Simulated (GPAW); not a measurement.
# MgF2 (Sellaite): changed settings of a GW run in GPAW

A base run on MgF2 (Sellaite), then changed inputs.

Main program and level: GPAW 26.7.0; LDA and many-body steps on it, plane waves.

## Step 1: Set-up

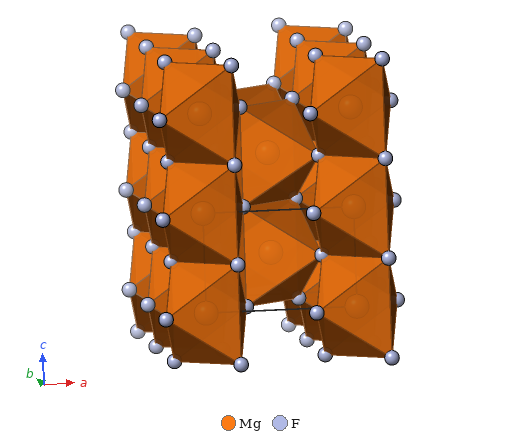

The starting structure, seen slightly off an axis (magnesium orange, fluorine light blue). 1×2×2 cells are drawn. Some periodic images of atoms are drawn too.

Coordinates:

```xyz
6
Lattice="4.6250 0.0000 0.0000 0.0000 4.6250 0.0000 0.0000 0.0000 3.0520" Properties=species:S:1:pos:R:3 pbc="T T T"
Mg    0.0000    0.0000    0.0000
Mg    2.3125    2.3125    1.5260
F     1.4014    1.4014    0.0000
F     0.9111    3.7139    1.5260
F     3.2236    3.2236    0.0000
F     3.7139    0.9111    1.5260
```

The cell and positions come from the Crystallography Open Database and are kept as given unless a step says otherwise.

## Step 2: Base

This step: GPAW 26.7.0; G0W0 on LDA, plane waves, PAW.

G0W0 replaces the xc potential by the self-energy, built once from these orbitals. Only a window of levels is corrected, while the sums run over the empty bands that the input names.

Contents of run.py:

```python
import json
import numpy as np
from gpaw.mpi import world
from gpaw.response.g0w0 import G0W0

gw = G0W0('full.gpw',
    filename='gw',
    kpts=[0],
    bands=(22, 26),
    ecut=60,
    nbands=68,
    integrate_gamma='WS',
    ppa=True)
gw.calculate()
res = {mode: {k: v for k, v in r.items() if k != 'sigma_eskwn'}
       for mode, r in gw.all_results.items()}

if world.rank == 0:
    with open('result.json', 'w') as f:
        json.dump(res, f, default=lambda x: x.tolist())
```

Started as:

```bash
mpirun -n 4 gpaw python run.py
```

Numbers of over 12 decimals in the logs are rounded to 6 here.

The program printed:

```text
Using integrator: PointIntegrator
FrequencyGridDescriptor(from 0.000+0.000j to 0.000+27.211j eV, 2 points)
Nonperiodic BCs:  [False False False]
Using integrator: PointIntegrator
FrequencyGridDescriptor(from 0.000+0.000j to 0.000+27.211j eV, 2 points)
Nonperiodic BCs:  [False False False]
  ___  _ _ _
 |   || | | |
 | | || | | |
 |__ ||_____|
 |___|

BZ k-points: Symmetries present (total): 8

  [... matrices ...]
96 k-points: 4 x 4 x 6 Monkhorst-Pack grid + [1/8,1/8,1/12]
28 k-points in the irreducible part of the Brillouin zone
       k-points in crystal coordinates                weights
   0:     0.00000000    0.00000000    0.00000000          1/96
   1:     0.00000000    0.00000000    0.16666667          2/96
   2:     0.00000000    0.00000000    0.33333333          2/96
   3:     0.00000000    0.00000000    0.50000000          1/96
   4:     0.25000000   -0.25000000    0.00000000          2/96
   5:     0.25000000   -0.25000000    0.16666667          4/96
   6:     0.25000000   -0.25000000    0.33333333          4/96
   7:     0.25000000   -0.25000000    0.50000000          2/96
   8:     0.25000000    0.00000000    0.00000000          4/96
   9:     0.25000000    0.00000000    0.16666667          8/96
          ...
  27:     0.50000000    0.50000000    0.50000000          1/96

Distributing spins, k-points and bands (1 x 1 x 4) over 4 processes
Number of blocks: 1

Quasi particle states:
k-points (IBZ indices): [0]
Band range: (22, 26)
  [... matrices ...]
Computational parameters:
Plane wave cut-off: 60 eV
Number of bands: 68
Coulomb cutoff: None
Broadening: 0.1 eV

fxc modes: GW
Kernel: RPA
Using Godby-Needs plasmon-pole approximation:
  Fitting energy: i*E0, E0 = 1.000 Hartree
Summing all q:

Calculating screened Coulomb potential
No Coulomb truncation
FrequencyGridDescriptor(from 0.000+0.000j to 0.000+27.211j eV, 2 points)
Removing empty qpoint cache files...

Calculating chi0 body with:
    Ground state adapter containing:
    Number of spins: 1
    Number of kpoints: 96
    Number of irreducible kpoints: 28
    Number of completely occupied states: 24
    Number of partially occupied states: 24
    Occupied states memory: 4.805419921875 M / cpu

    Linear response parametrization:
    q_c: [0.0, 0.0, 1.3877787807814457e-17]
    Number of frequency points: 2
    Planewave cutoff: 60.0
    Number of bands: 68
    Number of planewaves: 67
    Broadening (eta): 1e-06
    comm.size: 4
    kncomm.size: 4
    blockcomm.size: 1

    Memory estimate of potentially large arrays:
        chi0_wGG: 0.136993 M / cpu
Integrating chi0 body.

Symmetries of q_c:
    Direct symmetries (Uq -> q): 8
    Indirect symmetries (TUq -> q): 0
In total 8 allowed symmetries.

  [... matrices ...]
28 groups of equivalent kpoints. 70.833333% reduction.

Integral kind: response function
Integrating chi0 head and wings.

Symmetries of q_c:
    Direct symmetries (Uq -> q): 8
    Indirect symmetries (TUq -> q): 0
In total 8 allowed symmetries.

  [... matrices ...]
28 groups of equivalent kpoints. 70.833333% reduction.

Integral kind: response function wings

Calculating chi0 body with:
    Ground state adapter containing:
    Number of spins: 1
    Number of kpoints: 96
    Number of irreducible kpoints: 28
    Number of completely occupied states: 24
    Number of partially occupied states: 24
[... the further q-points ...]

Results:
f:      Occupation numbers
eps:     KS-eigenvalues [eV]
vxc:     KS vxc [eV]
exx:     Exact exchange [eV]
sigma:   Self-energies [eV]
dsigma:  Self-energy derivatives
Z:       Renormalization factors
qp:      QP-energies [eV]

k-point 0 (0): (0.000, 0.000, 0.000)                GW
band       f     eps     vxc     exx   sigma  dsigma       Z      qp
                                                                   GW
  22   1.000  -0.618 -24.461 -32.025   4.757  -0.201   0.832  -2.954
  23   1.000  -0.292 -24.506 -32.234   4.846  -0.203   0.831  -2.688
  24   0.000   6.475 -12.797  -7.596  -2.668  -0.113   0.899   8.751
  25   0.000  11.556 -11.691  -5.796  -2.906  -0.117   0.895  14.233
```

It took 96 s on 4 MPI ranks of Arm Neoverse V2, shared host; peak memory 1.9 GiB; 6.4 min of CPU time.

Numbers from this step:

```
G0W0 gap on the points computed              : 11.44 eV
least direct G0W0 gap on the computed points : 11.44 eV
Z at the valence top                         : 0.8313
Z at the conduction bottom                   : 0.8986
starting gap on the mesh                     : 6.767 eV
k of the valence top                         : 0, 0, 0
k of the conduction bottom                   : 0, 0, 0
```

The gap on the mesh goes from 6.77 eV to 11.44 eV, a correction of +4.67 eV.

## Step 3: Point outside the list

run.py: that of step 2 with these lines changed.

```diff
@@ -7,6 +7,6 @@
     filename='gw',
-    kpts=[0],
+    kpts=[33],
     bands=(22, 26),
-    ecut=60,
-    nbands=68,
+    ecut=80,
+    nbands=106,
     integrate_gamma='WS',
```

Started as:

```bash
mpirun -n 4 gpaw python run.py
```

The program printed:

```text
Using integrator: PointIntegrator
FrequencyGridDescriptor(from 0.000+0.000j to 0.000+27.211j eV, 2 points)
Nonperiodic BCs:  [False False False]
Using integrator: PointIntegrator
FrequencyGridDescriptor(from 0.000+0.000j to 0.000+27.211j eV, 2 points)
Nonperiodic BCs:  [False False False]
  ___  _ _ _
 |   || | | |
 | | || | | |
 |__ ||_____|
 |___|

--- the script ended with ---
IndexError: index 33 is out of bounds for axis 0 with size 28
```

The job ended after 12 s (4 MPI ranks; peak memory 0.62 GiB).

The run stopped with an error after 12 s.

The program's words: IndexError: index 33 is out of bounds for axis 0 with size 28

The fault put into this input: point outside the list.

## Step 4: The runs together

Times are wall times on 4 MPI ranks of Arm Neoverse V2, shared host, good to a factor of about two.

| run | mesh | bands | screening cutoff (eV) | DFT gap (eV) | gap on the mesh (eV) | direct (eV) | time |
| --- | --- | --- | --- | --- | --- | --- | --- |
| base | 4×4×6 | 68 | 60 | 6.767 | 11.439 | 11.439 | 96 s |

## Step 5: Outcome

| Quantity | Value |
| --- | --- |
| base | 11.439 eV |
| known limits | not at the basis limit |

What this shows: Bands and cutoff are finite, so the gap is not at the basis limit. The miss can reach some tenths of an eV and take either sign; the mesh is an error of its own. These stock PAW sets were not made for GW. In the G0W0 run levels were corrected at 1 k point alone, so a gap called «on the mesh» is the least over those, and an edge elsewhere would be missed.

[Paths, hosts, dates, memory and timing lines, banners, echoed tables and standing remarks are left out of the program output.]

[Logs are printed without paths, hosts, clocks, repeated set-up lines and the standing remarks that a program may print on its own settings, such as how far it seeks lower states.]

[Runs of the session that timed out or met a known fault of the program may be left out.]

[Hosts, paths, dates, database ids (printed as entryN), source tags and the programs' standing remarks are cut or masked in the printed files.]
